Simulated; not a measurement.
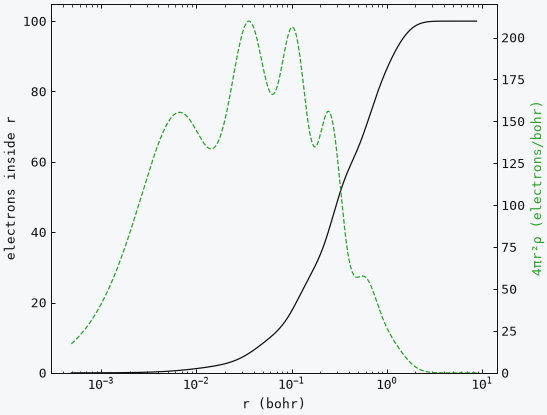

System: the lawrencium ion Lr³⁺, configuration [Rn] 5f14. Level of theory: scalar-relativistic Kohn-Sham, PBEsol, spin-unpolarised, spherical densities, finite nucleus. Computed with the in-house radial solver.

The plot shows the number of electrons inside radius r (solid) and the radial density 4πr²ρ (dashed).

> Read the plot.

The count levels off at 100 electrons. Half of them lie within 0.312 bohr, 90 % within 1.15 bohr and 99 % within 2.11 bohr. The radial density has minima at 0.0142, 0.0631, 0.176 and 0.489 bohr, where the count stands at 1.8, 10.7, 30.2 and 63.3; these part the shells that the density resolves.

Timing: the run behind this took 0.25 s of wall time on one thread (processor not recorded).
